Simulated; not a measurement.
**Run report: WO3, single-point calculation**

System: WO3 (12 atoms in the cell).
Method: DFT LDA, scalar-relativistic, plane waves, PAW, PAW set soft_1, no spin polarisation.

The structure derives from a Materials Project entry. Figures and captions count atoms from 1; the log counts them from 0 in places.

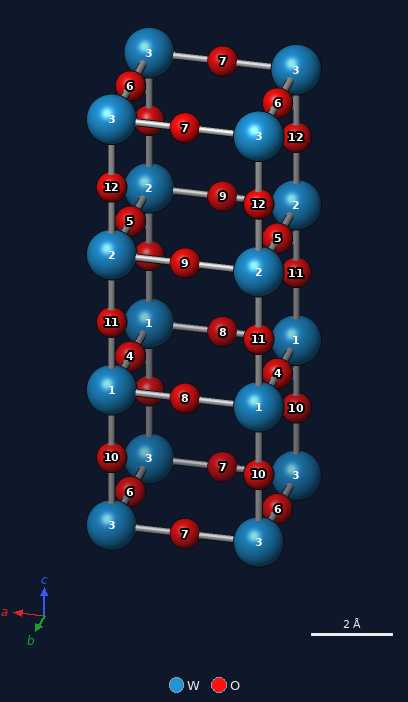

Fig. 1: The input geometry (ball-and-stick view of the cell of the calculation, seen at an oblique angle; atoms are numbered from 1 in the order of the input).

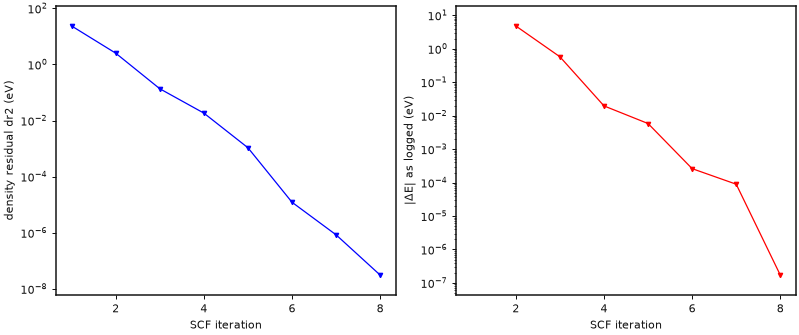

Fig. 2: Convergence of the self-consistent field: density residual dr2 and size of the energy change against the SCF iteration. The residual falls at every step.

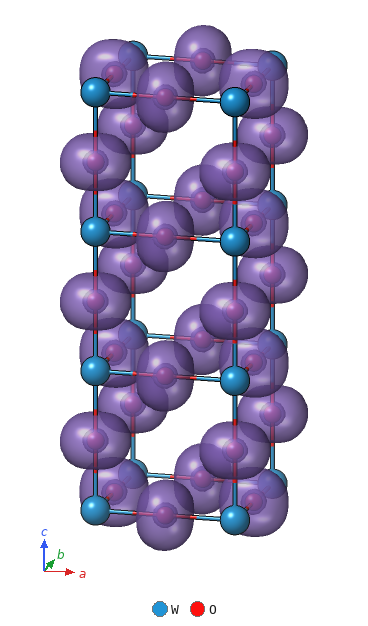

Fig. 3: Isosurface of the ELF at 0.65 (purple), seen slightly off an axis. Only the valence region is drawn (cores and ρ < 0.01 e/Å³ removed). Sticks mark near contacts. The outline is the calculation cell. Values along the shortest contacts: W–O (1.89 Å): the ELF peaks at about 0.80 in the valence shell of O, 0.5 Å from its nucleus, and drops to about 0.25 between the two atoms. In a PAW calculation such maps are meaningful between the atoms, not at the nuclei.

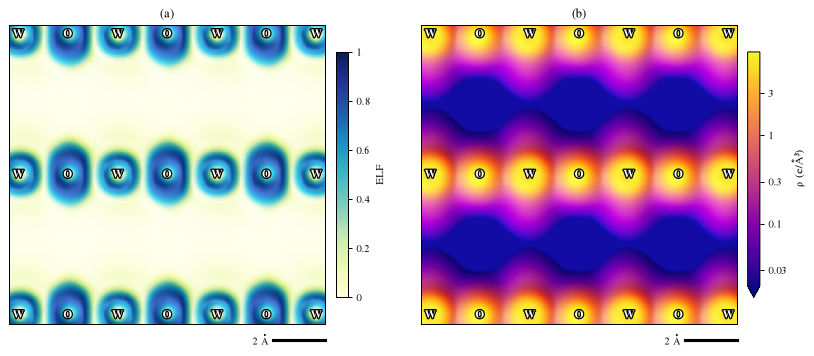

Fig. 4: (a) electron localisation function; (b) valence electron density on the (110) plane of the calculation cell. The section cuts through W and O sites. W–O (1.89 Å): the density is about 1.1 e/Å³ at the midpoint; the ELF peaks at about 0.80 in the valence shell of O, 0.5 Å from its nucleus, and drops to about 0.25 between the two atoms. Away from the nuclei the density in this plane falls to 0.002 e/Å³ at its lowest. The strong features right at W lie inside the PAW spheres (semicore, d or f shells) and say nothing about bonding.

These pictures come from the run below.

### Input file
```yaml
crystal:
  lattice:
    - [0.0, -3.7766103519, 0.0]
    - [0.0, 0.0, -3.7766103519]
    - [11.3298310556, 0.0, 0.0]
  atoms:
    - { symbol: W, position: [1.0, 1.0, 0.3333333333] }
    - { symbol: W, position: [1.0, 1.0, 0.6666666667] }
    - { symbol: W, position: [1.0, 1.0, 0.0] }
    - { symbol: O, position: [0.0, 0.5, 0.3333333333] }
    - { symbol: O, position: [0.0, 0.5, 0.6666666667] }
    - { symbol: O, position: [0.0, 0.5, 0.0] }
    - { symbol: O, position: [0.5, 1.0, 0.0] }
    - { symbol: O, position: [0.5, 1.0, 0.3333333333] }
    - { symbol: O, position: [0.5, 1.0, 0.6666666667] }
    - { symbol: O, position: [1.0, 0.0, 0.1666666667] }
    - { symbol: O, position: [1.0, 0.0, 0.5] }
    - { symbol: O, position: [1.0, 0.0, 0.8333333333] }
basis:
  ecutwfc: 520.0
kpoints:
  mp_grid: { grid: [9, 9, 3] }
hamiltonian:
  xc: lda
  pseudopotentials: { kind: paw, paw: { folder: soft_1 } }
scf:
  occupations: { method: gaussian, width: 0.05 }
output:
  forces: true
  stress: true
  eigenvalues: true
  write_density: true
  write_potential: true
  elf: true
  volumetric_format: npy
```

Run as:
```bash
dft run input.yaml --threads 2 --pin off --max-ram 4096MiB --backend cpu --events-out ev --progress --plain --runs-dir out
```

### Output
```
Warning: [file] the record states the generating functional pbe (its physics header spells it `PBE`), which answers neither for hamiltonian.xc's functional nor for the lda family's — results may be inconsistent (PPs are generated against a specific XC)
Warning: [file] the record states the generating functional pbe (its physics header spells it `PBE`), which answers neither for hamiltonian.xc's functional nor for the lda family's — results may be inconsistent (PPs are generated against a specific XC)
Engine: dft, aarch64-unknown-linux-gnu
Pseudopotentials: kind: paw
Pseudopotential: W, paw, valence charge 14, recommended cutoff 420 eV (normal), [file]
Pseudopotential: O, paw, valence charge 6, recommended cutoff 420 eV (normal), [file]
Functional definition: SPW92
  exchange = slater_x
  correlation = pw_c
Crystal: 12 atoms, lattice volume = 161.595 Å³
Basis set: ecut = 520 eV, 4303 PW (Γ)
Bands: 60, of which v1, the nominal top of the filled ones, is band 48 counted from 1 (47 counted from 0)
Symmetry: 48 space group operations
Space group: Pm-3m (ITA 221), of the structure as read, at distance tolerance 5.4e-5 Å
k-points: 30 of 243
Non-local potential: W, projectors of the file, l = 0: 3, l = 1: 2, l = 2: 2, l = 3: 1
Non-local potential: O, projectors of the file, l = 0: 2, l = 1: 2, l = 2: 1
PAW form: soft (Blöchl's): semilocal exchange-correlation on the pseudo side does not see the compensation charge
PAW frozen core: W, regenerated for the run's functional, and the local potential with it (the file was generated under x = pbe(κ = 0.804, μ = 0.2195149727645171), c = pbe(β = 0.06672455060314922))
PAW frozen core: O, regenerated for the run's functional, and the local potential with it (the file was generated under x = pbe(κ = 0.804, μ = 0.2195149727645171), c = pbe(β = 0.06672455060314922))
PAW one-centre angular grid: W, 590 points (default); XC on 64 Gauss nodes
PAW one-centre angular grid: O, 110 points (default); XC on 64 Gauss nodes
Initial density: superposition of atomic densities (chi_scale 0.1, normalization cell, long waves kept (reshape's long-wave potential 0.00 eV rms))
Initial wavefunctions: pseudopotential atomic-orbital guess
Functional: x = slater, c = lda
SCF iter   1: F=—  HF=-35397.988369 eV  |F-HF|=—  |Δ(HF+E_count)|=         —  Δρ=1.23e-1  dr2=2.35e1  ethr=3.10e-3  ⟨swp⟩=5.4  Hψ=6314  notcnv=0  defer=18
preconditioner: auto → Resta (q_TF=auto, 2.501 Å⁻¹)  ε∞=4.9  [insulator: Δε(μ)=2.591 eV  Ē_g=12.603 eV  σ=0.050 eV  W_gap=1.00  n_scr=48 (ndim 8)  ℏωp=24.8 eV  f_vac=0.110  D(μ)=0.00/eV (n_scr^D=0)  ε∞_Penn≈4.9]
SCF iter   2: F=—  HF=-35393.184175 eV  |F-HF|=—  |Δ(HF+E_count)|=    4.80e0  Δρ=5.28e-2  dr2=2.52e0  ethr=3.10e-3  ⟨swp⟩=3.0  Hψ=3652  notcnv=0  defer=103
preconditioner: auto → LDOS  [metal: Δε(μ)=0.044 eV  Ē_g=11.186 eV  σ=0.050 eV  W_gap=0.42  n_scr=48 (ndim 8)  ℏωp=24.8 eV  f_vac=0.132  D(μ)=4.22/eV (n_scr^D=26)  β→1.0]
SCF iter   3: F=—  HF=-35392.607793 eV  |F-HF|=—  |Δ(HF+E_count)|=   5.76e-1  Δρ=1.04e-2  dr2=1.36e-1  ethr=2.62e-3  ⟨swp⟩=2.6  Hψ=3199  notcnv=0  defer=98
SCF iter   4: F=—  HF=-35392.588208 eV  |F-HF|=—  |Δ(HF+E_count)|=   1.96e-2  Δρ=2.54e-3  dr2=1.84e-2  ethr=1.42e-4  ⟨swp⟩=2.3  Hψ=2925  notcnv=0  defer=94
SCF iter   5: F=—  HF=-35392.582388 eV  |F-HF|=—  |Δ(HF+E_count)|=   5.82e-3  Δρ=6.66e-4  dr2=1.07e-3  ethr=1.92e-5  ⟨swp⟩=3.0  Hψ=3400  notcnv=0  defer=94
SCF iter   6: F=—  HF=-35392.582126 eV  |F-HF|=—  |Δ(HF+E_count)|=   2.61e-4  Δρ=7.81e-5  dr2=1.22e-5  ethr=1.11e-6  ⟨swp⟩=2.6  Hψ=2899  notcnv=0  defer=94
SCF iter   7: F=—  HF=-35392.582037 eV  |F-HF|=—  |Δ(HF+E_count)|=   8.94e-5  Δρ=2.04e-5  dr2=8.41e-7  ethr=1.27e-8  ⟨swp⟩=2.0  Hψ=2335  notcnv=0  defer=94
SCF iter   8: F=-35392.582037 eV  HF=-35392.582037 eV  |F-HF|=2.76e-8  |Δ(HF+E_count)|=   1.72e-7  Δρ=4.23e-6  dr2=3.09e-8  ethr=1.04e-10  ⟨swp⟩=15.0  Hψ=12363  notcnv=0
SCF 1 converged in 8 iterations: F = -35392.582037 eV  dr2 = 3.09e-8
  greatest PAW one-centre occupation: 1.000 electrons in one spin orbital (limit 2), on the W atom at site 2 (counted from 0), in its partial waves of l = 0
SCF converged after 8 iterations
Free energy (F): -35392.582037 eV
Harris-Foulkes:  -35392.582037 eV  (|F-HF|=2.76e-8)
Internal energy: -35392.582037 eV  (E = F + TS)
E sigma→0 (E₀):  -35392.582037 eV
Fermi energy:    6.207422 eV
--- Per-component energies (eV) ---
  E_band       = -1061.197316
  E_kinetic    = 2749.457702
  E_local      = -7931.697266  (includes V_loc(G=0)·N_el)
  E_nonlocal   = 434.346535
  E_hartree    = 3039.968711
  E_xc         = -1417.529168
  E_vxc        = -1491.103346  (∫ρ·V_xc dr)
  E_paw        = -26339.607425  (= ΣΔE_a)
  E_vpaw       = -902.146613  (= ΣTr[D̂ρ^β])
  E_aug_tail   = 0.002024  (compensation charges beyond the density's cutoff)
  E_ewald      = -5929.245191
  E_core_change = 1.722041  (= ΣΔE_core)
  E_smearing   = -0.000000  (= −TS)
  E_closure    = 0.000000  (closes the sum)
  Σ components = -35392.582037   (vs F -35392.582037, Δ=0.00e0)
--- Forces (eV/Å), atoms counted from 1 ---
  atom   1  W      0.00000000     0.00000000     0.00000000
  atom   2  W      0.00000000     0.00000000     0.00000000
  atom   3  W     -0.00000000     0.00000000    -0.00000000
  atom   4  O      0.00000000     0.00000000    -0.00000000
  atom   5  O      0.00000000     0.00000000     0.00000000
  atom   6  O      0.00000000    -0.00000000     0.00000000
  atom   7  O      0.00000000     0.00000000     0.00000000
  atom   8  O      0.00000000    -0.00000000     0.00000000
  atom   9  O      0.00000000     0.00000000    -0.00000000
  atom  10  O      0.00000000    -0.00000000    -0.00000000
  atom  11  O      0.00000000    -0.00000000     0.00000000
  atom  12  O      0.00000000    -0.00000000     0.00000000
  max |Σ_I F_I| component: 6.73e-29 eV/Å
--- Stress (GPa, compression-positive) ---
       -0.017755      -0.000000       0.000000
       -0.000000      -0.017397      -0.000000
       -0.000000       0.000000      -0.017397
  P = ⅓ Tr σ = -0.0175 GPa (-0.175 kbar)
--- Band table (eV; the first three rows and the last of 30) ---
  k-point 0: bands = ["-68.6962", "-68.6962", "-68.6959", "-32.9837", "-32.9837", "-32.9270", "-32.9270", "-32.9270", "-32.9236", "-32.9236", "-32.9236", "-32.9236", "-12.3462", "-12.0748", "-12.0748", "-11.5002", "-11.5002", "-11.4815", "-11.4815", "-10.6017", "-10.6017", "-0.1767", "-0.1767", "2.4467", "2.4467", "2.4467", "2.4467", "2.8099", "2.8099", "2.8099", "3.3733", "3.3733", "3.3733", "3.3733", "3.5449", "3.5449", "4.4711", "4.4711", "4.7167", "4.7167", "4.7168", "4.8447", "4.8447", "4.8447", "4.8447", "4.8845", "4.8846", "4.8846", "6.5107", "6.5107", "6.5107", "6.5551", "6.5551", "9.3877", "9.3877", "9.3877", "9.3877", "11.8734", "11.8734", "11.8831"]
  k-point 1: bands = ["-68.6963", "-68.6961", "-68.6960", "-33.0001", "-32.9584", "-32.9359", "-32.9265", "-32.9265", "-32.9251", "-32.9251", "-32.9226", "-32.9226", "-12.2805", "-12.1583", "-12.0382", "-11.4973", "-11.4899", "-11.4760", "-11.4053", "-11.0891", "-10.2054", "-1.0972", "1.2263", "2.2644", "2.2644", "2.4133", "2.6685", "2.6685", "2.7818", "2.7818", "3.2728", "3.2728", "3.3831", "3.6944", "3.6944", "3.8798", "4.2999", "4.2999", "4.4019", "4.4528", "4.5795", "4.6774", "4.8378", "4.8378", "4.8383", "4.8383", "4.8494", "4.8494", "6.5176", "6.5351", "6.5683", "7.1620", "7.1620", "8.3094", "8.3094", "10.0593", "10.0593", "11.8749", "11.8787", "11.8859"]
  k-point 2: bands = ["-68.6963", "-68.6963", "-68.6960", "-32.9831", "-32.9831", "-32.9359", "-32.9325", "-32.9325", "-32.9265", "-32.9265", "-32.9231", "-32.9231", "-12.2805", "-11.9917", "-11.9917", "-11.4973", "-11.4053", "-11.4042", "-11.4042", "-10.5967", "-10.5967", "-0.1747", "-0.1747", "2.0018", "2.0018", "2.4134", "2.4513", "2.4513", "2.7818", "2.7818", "2.8166", "2.8166", "3.2963", "3.2963", "3.8090", "3.8090", "4.2999", "4.2999", "4.4425", "4.4425", "4.4528", "4.5708", "4.5708", "4.6774", "4.6969", "4.6969", "4.8377", "4.8377", "6.5176", "7.1620", "7.1620", "7.1913", "7.1913", "9.3913", "9.3913", "9.5085", "9.5085", "11.8749", "12.3304", "12.3304"]
  k-point 29: bands = ["-68.6971", "-68.6969", "-68.6967", "-32.9948", "-32.9947", "-32.9933", "-32.9933", "-32.9906", "-32.9905", "-32.9905", "-32.9492", "-32.9270", "-11.5748", "-11.1395", "-10.1697", "-10.1576", "-10.1506", "-10.1506", "-10.1387", "-10.1161", "-10.1161", "-1.2439", "-1.2390", "-1.2292", "-1.2292", "-0.8809", "-0.8749", "-0.6071", "0.3055", "0.3371", "0.3894", "0.4037", "0.4037", "1.1891", "1.2186", "1.5553", "1.8801", "1.9016", "3.0622", "4.4139", "4.4150", "5.1308", "5.1342", "5.8770", "5.8770", "5.8779", "5.8821", "5.9009", "10.1723", "10.1938", "10.4982", "10.5248", "11.4382", "11.4393", "11.4492", "11.4753", "11.4754", "14.1387", "14.7161", "15.4726"]
```

### Key numbers

- outcome: converged
- space group (tolerance 0.01 Å): Pm-3m (221)
- electrons treated: 96
- free energy: −35392.5820 eV
- Fermi energy: 6.207 eV
- gap on the k-point mesh: 0.61 eV
- pressure: −0.02 GPa
- largest force (length of the vector): under 0.001 eV/Å
- hardware: 2 threads of Arm Neoverse N1, 98 GiB of memory available, shared host
- wall time: 30 s (CPU time 59 s)
- peak memory: 0.6 GiB

### Remarks

The program warns: the PAW datasets were made with another functional. Spin–orbit coupling is left out, which matters for W.
